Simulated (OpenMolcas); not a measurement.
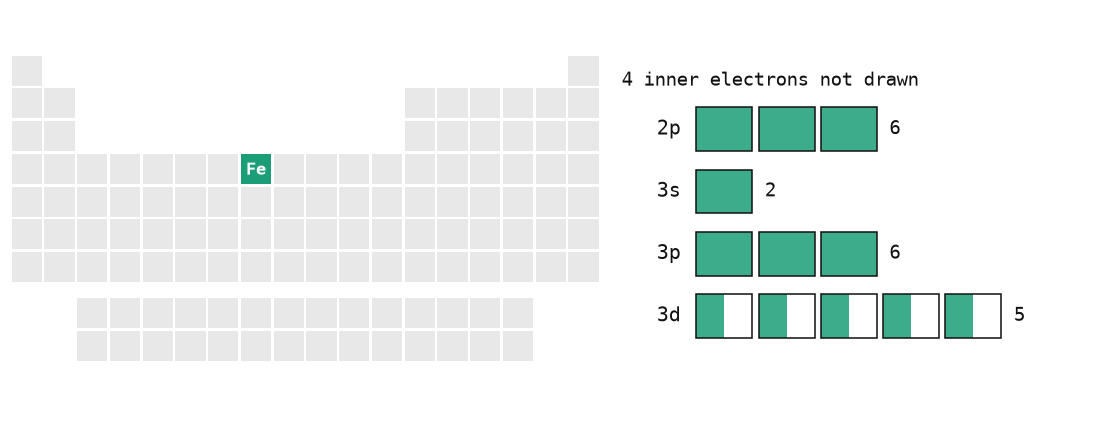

Figure 1. Left, the place of iron in the periodic table; right, the outer shells of the leading configuration of the lowest level: a box for each of the 2l + 1 orbitals, shaded by the share of the shell that is filled, with the electron count at the right.

**Multiconfigurational calculation: Fe³⁺ (part 1 of 2)**

System: Fe³⁺, among 6 point charges of −1.5 e at 1.89 Å, trigonal prism (D3h), axial distortion 0.87, whose field is part of the energies.
Method: state-averaged CASSCF, active space 5 electrons in the shell 3d, basis ANO-RCC-VDZP, DKH2 scalar Hamiltonian, spin-orbit coupling by RASSI with atomic mean-field integrals (OpenMolcas).

## The input
```
&GATEWAY
Coord
1

Fe 0.0 0.0 0.0
Basis=ANO-RCC-VDZP
Group=NoSym
NoMove
AngMom=0.0 0.0 0.0
AMFI
XField
6 Angstrom 0
1.282134 0.000000 1.388608 -1.500000
-0.641067 1.110360 1.388608 -1.500000
-0.641067 -1.110360 1.388608 -1.500000
1.282134 0.000000 -1.388608 -1.500000
-0.641067 1.110360 -1.388608 -1.500000
-0.641067 -1.110360 -1.388608 -1.500000
&SEWARD
&RASSCF
FileOrb=start.orb
Symmetry=1
Spin=6
nActEl=5 0 0
Inactive=9
Ras2=5
CIRoot=1 1 1
SDav=1
CIMx=300
Iter=120 100
PrWF=0.3
OrbListing=Nothing
MaxOrb=0
>>> COPY $Project.JobIph JOB001
&RASSCF
FileOrb=start.orb
Symmetry=1
Spin=4
nActEl=5 0 0
Inactive=9
Ras2=5
CIRoot=24 24 1
SDav=24
CIMx=300
Iter=120 100
PrWF=0.3
OrbListing=Nothing
MaxOrb=0
>>> COPY $Project.JobIph JOB002
&RASSCF
FileOrb=start.orb
Symmetry=1
Spin=2
nActEl=5 0 0
Inactive=9
Ras2=5
CIRoot=75 75 1
SDav=75
CIMx=300
Iter=120 100
PrWF=0.3
OrbListing=Nothing
MaxOrb=0
>>> COPY $Project.JobIph JOB003
&RASSI
NrOfJobIphs=3 1 24 75
1
1 2 3 4 5 6 7 8 9 10 11 12 13 14 15 16 17 18 19 20 21 22 23 24
1 2 3 4 5 6 7 8 9 10 11 12 13 14 15 16 17 18 19 20 21 22 23 24 25 26 27
28 29 30 31 32 33 34 35 36 37 38 39 40 41 42 43 44 45 46 47 48 49 50 51
52 53 54 55 56 57 58 59 60 61 62 63 64 65 66 67 68 69 70 71 72 73 74 75
IphNames
JOB001
JOB002
JOB003
EJob
SpinOrbit
DIPRint=1.0
SOCoupling=1000.0
Subsets=2
Property=9
'ANGMOM' 1 'ANGMOM' 2 'ANGMOM' 3 'MLTPL  1' 1 'MLTPL  1' 2 'MLTPL  1' 3
'AMFI' 1 'AMFI' 2 'AMFI' 3
SOProperty=3
'ANGMOM' 1 'ANGMOM' 2 'ANGMOM' 3
```

The file start.orb holds starting orbitals from an earlier step. A driver script formed the levels outside the program, from RASSI's spin-orbit matrix and the active-space energies, averaged over the components of each term or state.

Launched with:
```bash
OMP_NUM_THREADS=1 MOLCAS_MEM=1689 MOLCAS_PROJECT=a pymolcas a.inp > a.log  # once for each step of the input, in one work folder
```

## The program's output (extracts)
```
--- SEWARD ---
Basis set label: FE.ANO-RCC...5S4P2D1F.

      Electronic valence basis set:
      ------------------
      Associated Effective Charge  26.000000 au
      Associated Actual Charge     26.000000 au
      Nuclear Model: Point charge

      Shell  nPrim  nBasis  Cartesian Spherical Contaminant
         s      21       5        X
         p      15       4        X
         d      10       2                 X
         f       6       1                 X
                  Relativistic Douglas-Kroll-Hess integrals:
                    - DKH order of Hamiltonian: 2
                    - DKH order of Properties : 0
                  Atomic mean-field integrals
--- RASSCF ---
Wave function specifications:
      -----------------------------

      Number of closed shell electrons          18
      Number of electrons in active shells       5
      Max number of holes in RAS1 space          0
      Max nr of electrons in RAS3 space          0
      Number of inactive orbitals                9
      Number of active orbitals                  5
      Number of secondary orbitals              20
      Spin quantum number                      2.5
      State symmetry                             1
Orbital specifications:
      -----------------------

      Symmetry species                           1
                                                 a
      Frozen orbitals                            0
      Inactive orbitals                          9
      Active orbitals                            5
      RAS1 orbitals                              0
      RAS2 orbitals                              5
      RAS3 orbitals                              0
      Secondary orbitals                        20
      Deleted orbitals                           0
      Number of basis functions                 34
      Number of CSFs                             1
      Number of root(s) required                 1
      Iter CI   SX   CI       RASSCF       Energy    max ROT     max BLB   max BLB  Level Ln srch  Step   QN
          iter iter root      energy       change     param      element    value   shift minimum  type update
 Nr of preliminary CI iterations:   1
      Total energies have been shifted. Add                -1000.00 au
        1   1    8    1  -276.76120461    0.00E+00  -1.91E-01*   9  22 1 -4.09E-01*  0.02   0.00    SX    NO
        2   1    8    1  -277.00862178   -2.47E-01* -5.67E-02    8  21 1  2.79E-01*  0.40   0.00    SX    NO
        3   1    8    1  -277.04025728   -3.16E-02* -2.53E-02    9  22 1 -7.28E-02*  0.24   0.00    SX    NO
        4   1    8    1  -277.04396670   -3.71E-03* -1.12E-02    8  21 1  3.87E-02*  0.31   0.00    SX    NO
        5   1    8    1  -277.04477321   -8.07E-04* -3.39E-03    9  22 1 -1.63E-02*  0.28   0.70    QN   YES
        6   1    6    1  -277.04496478   -1.92E-04*  1.87E-04    9  22 1 -1.87E-04*  0.29   1.01    QN   YES
        7   1    5    1  -277.04496489   -1.11E-07* -6.09E-05    8  10 1 -4.56E-05   0.29   1.28    QN   YES
        8   1    4    1  -277.04496490   -8.36E-09  -8.63E-06    8  10 1 -8.67E-06   0.29   1.01    QN   YES
      Convergence after  8 iterations
        9   1    4    1  -277.04496490   -1.38E-10  -8.63E-06    7  14 1  2.73E-06   0.29   1.01    QN   YES
      Natural orbitals and occupation numbers for root  1
      sym 1:   1.000000   1.000000   1.000000   1.000000   1.000000
::    RASSCF root number  1 Total energy:  -1277.04496490
--- RASSCF ---
Wave function specifications:
      -----------------------------

      Number of closed shell electrons          18
      Number of electrons in active shells       5
      Max number of holes in RAS1 space          0
      Max nr of electrons in RAS3 space          0
      Number of inactive orbitals                9
      Number of active orbitals                  5
      Number of secondary orbitals              20
      Spin quantum number                      1.5
      State symmetry                             1
Orbital specifications:
      -----------------------

      Symmetry species                           1
                                                 a
      Frozen orbitals                            0
      Inactive orbitals                          9
      Active orbitals                            5
      RAS1 orbitals                              0
      RAS2 orbitals                              5
      RAS3 orbitals                              0
      Secondary orbitals                        20
      Deleted orbitals                           0
      Number of basis functions                 34
      Number of CSFs                            24
      Number of root(s) required                24
      Iter CI   SX   CI       RASSCF       Energy    max ROT     max BLB   max BLB  Level Ln srch  Step   QN
          iter iter root      energy       change     param      element    value   shift minimum  type update
 Nr of preliminary CI iterations:   1
      Total energies have been shifted. Add                -1000.00 au
        1   1    7    0  -276.82883684    0.00E+00   1.54E-02   13  26 1 -2.40E-02*  0.28   0.00    SX    NO
        2   1    8    0  -276.83021850   -1.38E-03* -3.84E-03    9  22 1 -2.20E-02*  0.25   0.00    SX    NO
        3   1    7    0  -276.83038366   -1.65E-04*  2.50E-03    7  21 1  5.79E-03*  0.26   0.00    SX    NO
        4   1    7    0  -276.83041491   -3.12E-05*  1.03E-03    9  22 1 -3.68E-03*  0.26   0.00    SX    NO
        5   1    7    0  -276.83042147   -6.56E-06* -3.49E-04    7  21 1  1.53E-03*  0.26   0.68    QN   YES
        6   1    5    0  -276.83042333   -1.86E-06*  2.27E-05    9  22 1 -2.83E-05   0.26   1.00    QN   YES
        7   1    4    0  -276.83042333   -1.65E-09   9.09E-06    9  22 1 -8.65E-06   0.26   1.35    QN   YES
      Convergence after  7 iterations
        8   1    4    0  -276.83042333   -1.29E-10   9.09E-06    7  21 1  4.62E-07   0.26   1.35    QN   YES
      Natural orbitals and occupation numbers for root  1
      sym 1:   1.276336   0.723664   1.000000   0.723664   1.276336
      Natural orbitals and occupation numbers for root  2
      sym 1:   1.276369   0.723631   1.000000   0.723631   1.276369
      Natural orbitals and occupation numbers for root  3
      sym 1:   1.222184   0.415749   1.594015   0.777816   0.990236
::    RASSCF root number  1 Total energy:  -1276.88671854
::    RASSCF root number  2 Total energy:  -1276.88669980
::    RASSCF root number  3 Total energy:  -1276.88173083
::    RASSCF root number  4 Total energy:  -1276.88173083
::    RASSCF root number  5 Total energy:  -1276.88042508
::    RASSCF root number  6 Total energy:  -1276.88042508
::    RASSCF root number  7 Total energy:  -1276.87782861
::    RASSCF root number  8 Total energy:  -1276.87782861
::    RASSCF root number  9 Total energy:  -1276.87461624
::    RASSCF root number 10 Total energy:  -1276.86114763
::    RASSCF root number 11 Total energy:  -1276.86114763
::    RASSCF root number 12 Total energy:  -1276.85128653
::    RASSCF root number 13 Total energy:  -1276.83976959
::    RASSCF root number 14 Total energy:  -1276.83976959
::    RASSCF root number 15 Total energy:  -1276.83744469
::    RASSCF root number 16 Total energy:  -1276.82535081
::    RASSCF root number 17 Total energy:  -1276.82535080
::    RASSCF root number 18 Total energy:  -1276.75854588
::    RASSCF root number 19 Total energy:  -1276.75129744
::    RASSCF root number 20 Total energy:  -1276.75129743
::    RASSCF root number 21 Total energy:  -1276.75005824
::    RASSCF root number 22 Total energy:  -1276.75005824
::    RASSCF root number 23 Total energy:  -1276.74981717
::    RASSCF root number 24 Total energy:  -1276.74981463
--- RASSCF ---
Wave function specifications:
      -----------------------------

      Number of closed shell electrons          18
      Number of electrons in active shells       5
      Max number of holes in RAS1 space          0
      Max nr of electrons in RAS3 space          0
      Number of inactive orbitals                9
      Number of active orbitals                  5
      Number of secondary orbitals              20
      Spin quantum number                      0.5
      State symmetry                             1
Orbital specifications:
      -----------------------

      Symmetry species                           1
                                                 a
      Frozen orbitals                            0
      Inactive orbitals                          9
      Active orbitals                            5
      RAS1 orbitals                              0
      RAS2 orbitals                              5
      RAS3 orbitals                              0
      Secondary orbitals                        20
      Deleted orbitals                           0
      Number of basis functions                 34
      Number of CSFs                            75
      Number of root(s) required                75
      Iter CI   SX   CI       RASSCF       Energy    max ROT     max BLB   max BLB  Level Ln srch  Step   QN
          iter iter root      energy       change     param      element    value   shift minimum  type update
 Nr of preliminary CI iterations:   1
      Total energies have been shifted. Add                -1000.00 au
        1   1    7    0  -276.70265560    0.00E+00   8.88E-03   13  26 1 -1.42E-02*  0.25   0.00    SX    NO
        2   1    7    0  -276.70315375   -4.98E-04* -2.45E-03    9  22 1 -1.36E-02*  0.24   0.00    SX    NO
        3   1    7    0  -276.70321761   -6.39E-05*  1.54E-03    8  20 1  3.85E-03*  0.24   0.00    SX    NO
        4   1    7    0  -276.70323057   -1.30E-05*  6.80E-04    9  22 1 -2.45E-03*  0.24   0.00    SX    NO
        5   1    6    0  -276.70323350   -2.93E-06* -2.30E-04    7  21 1  1.06E-03*  0.24   0.67    QN   YES
        6   1    5    0  -276.70323439   -8.97E-07*  1.82E-05    9  22 1 -1.79E-05   0.24   1.00    QN   YES
        7   1    4    0  -276.70323440   -8.73E-10   8.40E-06    9  22 1 -5.69E-06   0.24   1.42    QN   YES
      Convergence after  7 iterations
        8   1    4    0  -276.70323440   -8.94E-11   8.40E-06    7  21 1  4.52E-07   0.24   1.42    QN   YES
      Natural orbitals and occupation numbers for root  1
      sym 1:   0.471583   1.517322   0.991453   0.471968   1.547674
      Natural orbitals and occupation numbers for root  2
      sym 1:   0.471968   1.547674   1.517323   0.471583   0.991453
      Natural orbitals and occupation numbers for root  3
      sym 1:   0.692721   1.200243   1.214070   0.692721   1.200243
::    RASSCF root number  1 Total energy:  -1276.81386537
::    RASSCF root number  2 Total energy:  -1276.81386537
::    RASSCF root number  3 Total energy:  -1276.81194722
::    RASSCF root number  4 Total energy:  -1276.81191923
::    RASSCF root number  5 Total energy:  -1276.81031265
::    RASSCF root number  6 Total energy:  -1276.81031264
::    RASSCF root number  7 Total energy:  -1276.80905966
::    RASSCF root number  8 Total energy:  -1276.80702053
::    RASSCF root number  9 Total energy:  -1276.80702053
::    RASSCF root number 10 Total energy:  -1276.80447278
::    RASSCF root number 11 Total energy:  -1276.80447278
::    RASSCF root number 12 Total energy:  -1276.80358357
::    RASSCF root number 13 Total energy:  -1276.80358357
::    RASSCF root number 14 Total energy:  -1276.78512865
::    RASSCF root number 15 Total energy:  -1276.78512865
::    RASSCF root number 16 Total energy:  -1276.78276268
::    RASSCF root number 17 Total energy:  -1276.78273040
::    RASSCF root number 18 Total energy:  -1276.77752932
::    RASSCF root number 19 Total energy:  -1276.77752932
::    RASSCF root number 20 Total energy:  -1276.77449455
::    RASSCF root number 21 Total energy:  -1276.77449455
::    RASSCF root number 22 Total energy:  -1276.77264193
::    RASSCF root number 23 Total energy:  -1276.77213214
::    RASSCF root number 24 Total energy:  -1276.76799619
::    RASSCF root number 25 Total energy:  -1276.76799619
::    RASSCF root number 26 Total energy:  -1276.76359250
::    RASSCF root number 27 Total energy:  -1276.76359250
::    RASSCF root number 28 Total energy:  -1276.75994697
::    RASSCF root number 29 Total energy:  -1276.75992555
::    RASSCF root number 30 Total energy:  -1276.75824064
```

(Continued in part 2.) Outcome of the run: converged.

Run time: the OpenMolcas run behind this took 22 s of wall time on one thread (processor not recorded).
